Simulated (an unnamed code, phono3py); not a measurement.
**Scattering channels in GaAs (F-43m), one at a time**

Wanted: the sensitivity of κ of GaAs to the choices of the transport step.

Experimental results on record:
- thermal conductivity 45 W/m/K near room temperature (given in “Combining the AFLOW GIBBS and Elastic Libraries to efficiently and robustly screen thermo-mechanical properties of solids”, 2017, arXiv:1611.05714)

Method: DFT LDA, scalar-relativistic, plane waves, PAW; PAW set soft_1, in the first sound run; inputs show where later runs differ, in the unnamed code and phono3py 4.10.0.

## (1) The starting structure

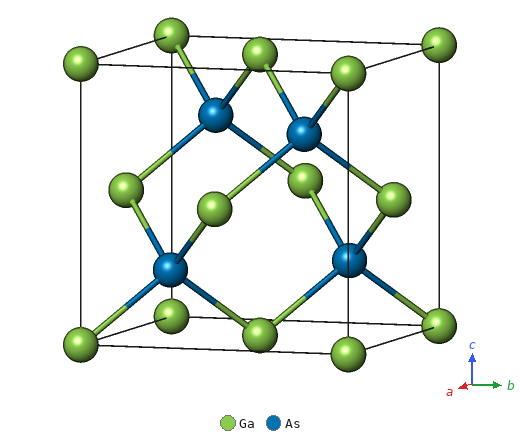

The starting structure, seen slightly off an axis (gallium green, arsenic blue). This picture shows the conventional cell, with its axes. Bonds to atoms that aren't drawn are left out. Some periodic images of atoms are drawn too.

Structure file:

```cif
data_structure
_symmetry_space_group_name_H-M 'F-43m'
_symmetry_Int_Tables_number 216
_cell_length_a 5.6031
_cell_length_b 5.6031
_cell_length_c 5.6031
_cell_angle_alpha 90.000
_cell_angle_beta 90.000
_cell_angle_gamma 90.000
_cell_volume 175.91
loop_
_atom_site_label
_atom_site_type_symbol
_atom_site_symmetry_multiplicity
_atom_site_Wyckoff_symbol
_atom_site_fract_x
_atom_site_fract_y
_atom_site_fract_z
_atom_site_occupancy
Ga1 Ga 4 a 0.00000 0.00000 0.00000 1
As1 As 4 d 0.25000 0.25000 0.75000 1
```

## (2) The earlier run that gave the force constants

input.yaml reads:

```yaml
crystal:
  lattice:
    - [0.0, 2.8015628244, 2.8015628244]
    - [2.8015628244, 0.0, 2.8015628244]
    - [2.8015628244, 2.8015628244, 0.0]
  atoms:
    - { symbol: Ga, position: [0.0, 0.0, 0.0] }
    - { symbol: As, position: [0.25, 0.25, 0.25] }
kpoints:
  mp_grid: { grid: [12, 12, 12] }
hamiltonian:
  xc: lda
  pseudopotentials: { kind: paw, paw: { folder: soft_1 }, xc_functional: pbe }
scf:
  occupations: { method: fixed }
  lower_state_search: "off"
output:
  eigenvalues: true
phonons:
  method: fd
  dielectric: true
  qmesh: [6, 6, 6]
  temperatures: { t_max: 1000, t_step: 50 }
  qpath:
    path:
      - [[0.0, 0.0, 0.0], [0.5, 0.0, 0.5], [0.5, 0.25, 0.75], [0.375, 0.375, 0.75], [0.0, 0.0, 0.0], [0.5, 0.5, 0.5], [0.625, 0.25, 0.625], [0.5, 0.25, 0.75], [0.5, 0.5, 0.5], [0.375, 0.375, 0.75]]
      - [[0.625, 0.25, 0.625], [0.5, 0.0, 0.5]]
    npoints: 10
  third_order: { supercell: [3, 3, 3], pair_cutoff: 4.796 }
  lattice_thermal_conductivity:
    qmesh: [19, 19, 19]
    temperatures: [100.0, 150.0, 200.0, 300.0, 400.0, 500.0, 600.0, 800.0]
    isotope_mass_variance:
      - { species: As, variance: 0.0 }
      - { species: Ga, variance: 0.0001971 }
```

The run is started by

```console
$ dft run input.yaml --threads 18 --pin off --max-ram 92160MiB --backend cuda --events-out ev --progress --plain --runs-dir out --max-vram 78GiB
```

Run time: 18 min. Hardware: 1 × NVIDIA GB200 with 18 threads of Arm Neoverse V2, shared host; peak memory 4.2 GiB; 3.4 h of CPU time.

This step gave:

| Item | Value |
| --- | --- |
| highest frequency | 285.5 cm⁻¹ |
| κ at 300 K (relaxation time) | 42.51 W/m/K |
| κ at 300 K (full solution) | 44.48 W/m/K |
| dipole term | run |
| third-order blocks | 842 |

## (3) Relaxation-time solution

The base run: each mode relaxes on its own with natural isotopes, and rates are split into normal and umklapp parts.

This step: DFT LDA, scalar-relativistic, plane waves, PAW; PAW set soft_1; phono3py on the unnamed code's force constants (phono3py 4.10.0).

phono3py.yaml reads:

```yaml
phono3py:
  version: "4.10.0"
  frequency_unit_conversion_factor: 15.633302
  symmetry_tolerance: 1.00000e-05

physical_unit:
  atomic_mass: "AMU"
  length: "angstrom"

space_group:
  type: "F-43m"
  number: 216
  Hall_symbol: "F -4 2 3"

primitive_matrix:
- [  1.000000000000000,  0.000000000000000,  0.000000000000000 ]
- [  0.000000000000000,  1.000000000000000,  0.000000000000000 ]
- [  0.000000000000000,  0.000000000000000,  1.000000000000000 ]

supercell_matrix:
- [   3,   0,   0 ]
- [   0,   3,   0 ]
- [   0,   0,   3 ]

# [primitive_cell block left out]
unit_cell:
  lattice:
  - [     0.000000000000000,     2.801562824400000,     2.801562824400000 ] # a
  - [     2.801562824400000,     0.000000000000000,     2.801562824400000 ] # b
  - [     2.801562824400000,     2.801562824400000,     0.000000000000000 ] # c
  points:
  - symbol: Ga # 1
    coordinates: [  0.000000000000000,  0.000000000000000,  0.000000000000000 ]
    mass: 69.723000
    reduced_to: 1
  - symbol: As # 2
    coordinates: [  0.250000000000000,  0.250000000000000,  0.250000000000000 ]
    mass: 74.921595
    reduced_to: 2

# [supercell block left out]
phonon_supercell_matrix:
- [   6,   0,   0 ]
- [   0,   6,   0 ]
- [   0,   0,   6 ]

# [phonon_primitive_cell block left out]
# [phonon_supercell block left out]
nac:
  born_effective_charge:
  - # 1 (Ga)
    - [  2.060245985127337,  0.000000000000000,  0.000000000000000 ]
    - [  0.000000000000000,  2.060245985127337,  0.000000000000000 ]
    - [  0.000000000000000,  0.000000000000000,  2.060245985127337 ]
  - # 2 (As)
    - [ -2.060245985127337,  0.000000000000000,  0.000000000000000 ]
    - [  0.000000000000000, -2.060245985127337,  0.000000000000000 ]
    - [  0.000000000000000,  0.000000000000000, -2.060245985127337 ]
  dielectric_constant:
    - [ 13.968495729866419,  0.000000000000000,  0.000000000000000 ]
    - [  0.000000000000000, 13.968495729866415,  0.000000000000000 ]
    - [  0.000000000000000,  0.000000000000000, 13.968495729866415 ]
  unit_conversion_factor: 14.399645
```

The run is started by

```console
$ phono3py phono3py.yaml --mesh 19 19 19 --br --isotope --nu --ts 100 150 200 300 400 500 600 800
```

Log:

```text
Rust backend (phonors) using rayon (8 threads).
Running in phono3py.load mode.
Spglib version 2.8.0
----------------------------- General settings -----------------------------
Run mode: conductivity-RTA
HDF5 data compression filter: gzip
Crystal structure was read from "phono3py.yaml".
Supercell (dim): [3 3 3]
Phonon supercell (dim-fc2): [6 6 6]
Primitive matrix:
  [1. 0. 0.]
  [0. 1. 0.]
  [0. 0. 1.]
Spacegroup: F-43m (216)
Use -v option to watch primitive cell, unit cell, and supercell structures.
NAC parameters were read from "phono3py.yaml".
fc3 was read from "fc3.hdf5".
fc2 was read from "fc2.hdf5".
----------------------------- Force constants ------------------------------
Max drift of fc3: -0.00000500 (xzy) -0.00000500 (xzy) -0.00000500 (xyz)
Max drift of fc2: -0.00003600 (yy) -0.00003600 (yy)
--------------------------- Calculation settings ---------------------------
Non-analytical term correction (NAC): True
NAC unit conversion factor:  14.39964
BZ integration: Tetrahedron-method
Temperature:  100.0  150.0  200.0  300.0  400.0 ... 800.0
Cutoff frequency: 0.01
Mesh sampling: [ 19 19 19 ]
Generating grid system ... [ 19 19 19 ]
fc3-r2q-transformation over three atoms: True
--------------------------- Phonon calculations ----------------------------
Use NAC by Gonze et al. (no real space sum in current implementation)
  PRB 50, 13035(R) (1994), PRB 55, 10355 (1997)
  G-cutoff distance: 1.18, Number of G-points: 307, Lambda: 0.46
Running harmonic phonon calculations...
-------------------- Lattice thermal conductivity (RTA) --------------------
Running heat capacity calculations...
Running velocity calculations...
Running isotope scattering calculations with tetrahedron method...
======================= Grid point 0 (1/220) =======================
q-point: ( 0.00  0.00  0.00)
Boundary mean free path (millimeter): 1000.000
Mass variance parameters: 1.97e-04 0.00e+00
Number of triplets: 220
Frequency     group velocity (x, y, z)     |gv|
  -0.010   (   0.000    0.000    0.000)    0.000
  -0.010   (   0.000    0.000    0.000)    0.000
  -0.010   (   0.000    0.000    0.000)    0.000
   8.058   (   0.000    0.000    0.000)    0.000
   8.058   (   0.000    0.000   -0.000)    0.000
   8.058   (   0.000    0.000   -0.000)    0.000
======================= Grid point 1 (2/220) =======================
q-point: ( 0.05  0.00  0.00)
Boundary mean free path (millimeter): 1000.000
Mass variance parameters: 1.97e-04 0.00e+00
Number of triplets: 670
Frequency     group velocity (x, y, z)     |gv|
   0.415   ( -14.428   14.428   14.428)   24.989
   0.415   ( -14.428   14.428   14.428)   24.989
   0.869   ( -30.576   30.576   30.576)   52.960
   8.043   (   1.037   -1.037   -1.037)    1.797
   8.043   (   1.037   -1.037   -1.037)    1.797
   8.554   (   0.940   -0.940   -0.940)    1.628
[217 grid points left out]
======================= Grid point 1647 (220/220) =======================
q-point: (-0.26  0.47  0.21)
Boundary mean free path (millimeter): 1000.000
Mass variance parameters: 1.97e-04 0.00e+00
Number of triplets: 1810
Frequency     group velocity (x, y, z)     |gv|
   2.876   (   4.995    2.717   -0.000)    5.686
   3.247   (  -1.781    2.057   -0.000)    2.720
   5.857   (   7.537   -4.491   -0.000)    8.773
   6.140   (  -8.138   -0.545    0.000)    8.156
   7.616   (  -0.022   -0.067    0.000)    0.071
   7.965   (  -0.652    0.637    0.000)    0.911
=================== End of collection of collisions ===================
----------- Thermal conductivity (W/m-k) with tetrahedron method -----------
#  T(K)        xx         yy         zz         yz         xz         xy
  100.0     172.764    172.764    172.764     -0.000      0.000      0.000
  150.0      94.877     94.877     94.877     -0.000      0.000      0.000
  200.0      66.323     66.323     66.323     -0.000      0.000      0.000
  300.0      42.141     42.141     42.141     -0.000      0.000      0.000
  400.0      31.134     31.134     31.134     -0.000      0.000      0.000
  500.0      24.757     24.757     24.757     -0.000      0.000      0.000
  600.0      20.574     20.574     20.574     -0.000      0.000      0.000
  800.0      15.398     15.398     15.398     -0.000      0.000      0.000

Thermal conductivity related properties were written into
"kappa-m191919.hdf5".
Summary of calculation was written in "phono3py.yaml".
```

Run time: 17 s. Hardware: 8 threads of Intel Xeon 6975P-C (Granite Rapids), shared host; peak memory 0.1 GiB; 2 min of CPU time.

This step gave:

| Property | Result |
| --- | --- |
| κ at 300 K | 42.14 W/m/K |
| κ xx, yy, zz at 300 K | 42.14, 42.14, 42.14 W/m/K |
| normal share of three-phonon scattering at 300 K | 0.473 |

W/m/K. Kappa, by row:

```
T (K)     xx     yy     zz  yz  xz  xy
  100  172.8  172.8  172.8   0   0   0
  150  94.88  94.88  94.88   0   0   0
  200  66.32  66.32  66.32   0   0   0
  300  42.14  42.14  42.14   0   0   0
  400  31.13  31.13  31.13   0   0   0
  500  24.76  24.76  24.76   0   0   0
  600  20.57  20.57  20.57   0   0   0
  800   15.4   15.4   15.4   0   0   0
```

The lattice thermal conductivity, xx by temperature:

| temperature (K) | lattice thermal conductivity, xx (W/m/K) |
| --- | --- |
| 100 | 173 |
| 150 | 94.9 |
| 200 | 66.3 |
| 300 | 42.1 |
| 400 | 31.1 |
| 500 | 24.8 |
| 600 | 20.6 |
| 800 | 15.4 |

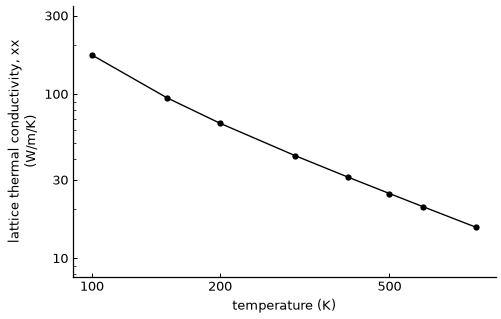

Lattice thermal conductivity, xx against temperature.

Table of mean scattering rate at 300 K by frequency:

```
frequency (THz)  normal (1/ps)  umklapp (1/ps)
           0.18              -               -
           0.54        0.00168          2.0e-4
           0.89        0.00268          7.7e-4
           1.25        0.00392         0.00235
           1.61        0.00577         0.00404
           1.96          0.011          0.0125
           2.32         0.0223          0.0326
           2.68         0.0243          0.0314
           3.03         0.0195          0.0252
           3.39         0.0175          0.0233
           3.75         0.0333          0.0141
           4.11          0.046          0.0356
           4.46         0.0794          0.0984
           4.82          0.132           0.159
           5.18           0.25           0.302
           5.53          0.279           0.371
           5.89          0.161           0.158
           6.25         0.0684          0.0612
           6.61         0.0309          0.0421
           6.96         0.0344          0.0369
           7.32         0.0705          0.0642
           7.68          0.162           0.183
           8.03          0.123           0.128
           8.39          0.162           0.136
```

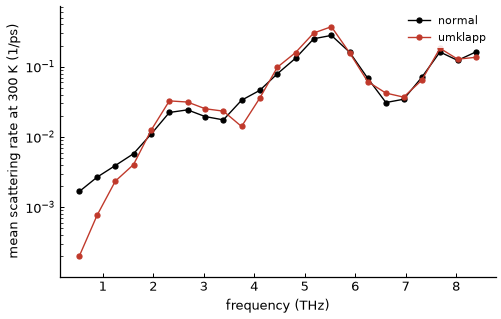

Mean scattering rate at 300 K, plotted against frequency.

The base value at 300 K is 42.1 W/(m K).

The lattice thermal conductivity, xx is 42.1 W/m/K at 300 K, going as T^-1.1 above 200 K.

## (4) Two programs, one set of constants

This step: DFT LDA, scalar-relativistic, plane waves, PAW; PAW set soft_1 (unnamed code).

The unnamed code's figure includes its coherence part. Comparison, by row:

```csv
T (K),unnamed-code RTA (W/m/K),phono3py RTA (W/m/K),difference (%)
100,174.4,172.8,-0.92
150,95.71,94.88,-0.87
200,66.9,66.32,-0.87
300,42.51,42.14,-0.87
400,31.42,31.13,-0.92
500,25,24.76,-0.96
600,20.79,20.57,-1.06
800,15.58,15.4,-1.16
```

## (5) Without isotopes, third order supercell 3×3×3, supercell 6×6×6

Leaving out the isotope term shows how much the natural mass disorder scatters.

This step: DFT LDA, scalar-relativistic, plane waves, PAW; PAW set soft_1; phono3py on the unnamed code's force constants (phono3py 4.10.0).

phono3py.yaml is that of step 3.

The run is started by

```console
$ phono3py phono3py.yaml --mesh 19 19 19 --br --ts 100 150 200 300 400 500 600 800
```

Log:

```text
[banner, memory and clock lines left out]
Rust backend (phonors) using rayon (8 threads).
Running in phono3py.load mode.
Spglib version 2.8.0
----------------------------- General settings -----------------------------
Run mode: conductivity-RTA
HDF5 data compression filter: gzip
Crystal structure was read from "phono3py.yaml".
Supercell (dim): [3 3 3]
Phonon supercell (dim-fc2): [6 6 6]
Primitive matrix:
  [1. 0. 0.]
  [0. 1. 0.]
  [0. 0. 1.]
Spacegroup: F-43m (216)
Use -v option to watch primitive cell, unit cell, and supercell structures.
NAC parameters were read from "phono3py.yaml".
fc3 was read from "fc3.hdf5".
fc2 was read from "fc2.hdf5".
----------------------------- Force constants ------------------------------
Max drift of fc3: -0.00000500 (xzy) -0.00000500 (xzy) -0.00000500 (xyz)
Max drift of fc2: -0.00003600 (yy) -0.00003600 (yy)
--------------------------- Calculation settings ---------------------------
Non-analytical term correction (NAC): True
NAC unit conversion factor:  14.39964
BZ integration: Tetrahedron-method
Temperature:  100.0  150.0  200.0  300.0  400.0 ... 800.0
Cutoff frequency: 0.01
Mesh sampling: [ 19 19 19 ]
Generating grid system ... [ 19 19 19 ]
fc3-r2q-transformation over three atoms: True
--------------------------- Phonon calculations ----------------------------
  PRB 50, 13035(R) (1994), PRB 55, 10355 (1997)
  G-cutoff distance: 1.18, Number of G-points: 307, Lambda: 0.46
Running harmonic phonon calculations...
-------------------- Lattice thermal conductivity (RTA) --------------------
Running heat capacity calculations...
Running velocity calculations...
======================= Grid point 0 (1/220) =======================
q-point: ( 0.00  0.00  0.00)
Boundary mean free path (millimeter): 1000.000
Number of triplets: 220
Frequency     group velocity (x, y, z)     |gv|
  -0.010   (   0.000    0.000    0.000)    0.000
  -0.010   (   0.000    0.000    0.000)    0.000
  -0.010   (   0.000    0.000    0.000)    0.000
   8.058   (   0.000    0.000    0.000)    0.000
   8.058   (   0.000    0.000   -0.000)    0.000
   8.058   (   0.000    0.000   -0.000)    0.000
======================= Grid point 1 (2/220) =======================
q-point: ( 0.05  0.00  0.00)
Boundary mean free path (millimeter): 1000.000
Number of triplets: 670
Frequency     group velocity (x, y, z)     |gv|
   0.415   ( -14.428   14.428   14.428)   24.989
   0.415   ( -14.428   14.428   14.428)   24.989
   0.869   ( -30.576   30.576   30.576)   52.960
   8.043   (   1.037   -1.037   -1.037)    1.797
   8.043   (   1.037   -1.037   -1.037)    1.797
   8.554   (   0.940   -0.940   -0.940)    1.628
[217 grid points left out]
======================= Grid point 1647 (220/220) =======================
q-point: (-0.26  0.47  0.21)
Boundary mean free path (millimeter): 1000.000
Number of triplets: 1810
Frequency     group velocity (x, y, z)     |gv|
   2.876   (   4.995    2.717   -0.000)    5.686
   3.247   (  -1.781    2.057   -0.000)    2.720
   5.857   (   7.537   -4.491   -0.000)    8.773
   6.140   (  -8.138   -0.545    0.000)    8.156
   7.616   (  -0.022   -0.067    0.000)    0.071
   7.965   (  -0.652    0.637    0.000)    0.911
=================== End of collection of collisions ===================
----------- Thermal conductivity (W/m-k) with tetrahedron method -----------
#  T(K)        xx         yy         zz         yz         xz         xy
  100.0     191.249    191.249    191.249     -0.000      0.000      0.000
  150.0     100.501    100.501    100.501     -0.000      0.000      0.000
  200.0      69.120     69.120     69.120     -0.000      0.000      0.000
  300.0      43.297     43.297     43.297     -0.000      0.000      0.000
  400.0      31.773     31.773     31.773     -0.000      0.000      0.000
  500.0      25.164     25.164     25.164     -0.000      0.000      0.000
  600.0      20.855     20.855     20.855     -0.000      0.000      0.000
  800.0      15.557     15.557     15.557     -0.000      0.000      0.000

Thermal conductivity related properties were written into
"kappa-m191919.hdf5".
Summary of calculation was written in "phono3py.yaml".
```

Run time: 15 s. Hardware: 8 threads; peak memory 0.1 GiB; 1.7 min of CPU time.

This step gave:

```yaml
kappa_at_300_k: 43.3 W/m/K
kappa_xx_yy_zz_at_300_k: 43.3, 43.3, 43.3 W/m/K
```

W/m/K. Kappa, by row:

```
T (K)     xx     yy     zz  yz  xz  xy
  100  191.2  191.2  191.2   0   0   0
  150  100.5  100.5  100.5   0   0   0
  200  69.12  69.12  69.12   0   0   0
  300   43.3   43.3   43.3   0   0   0
  400  31.77  31.77  31.77   0   0   0
  500  25.16  25.16  25.16   0   0   0
  600  20.86  20.86  20.86   0   0   0
  800  15.56  15.56  15.56   0   0   0
```

κ at 300 K goes from 42.1 in the base run to 43.3 W/(m K).

[end of part 1 of 5]

[Logs are printed without paths, hosts, clocks, repeated set-up lines and the standing remarks that a program may print on its own settings, such as how far it seeks lower states.]

[Hosts, paths, dates, database ids (printed as entryN), source tags and the programs' standing remarks are cut or masked in the printed files.]

[A step with changed settings may run another functional than the one named; its input shows which.]
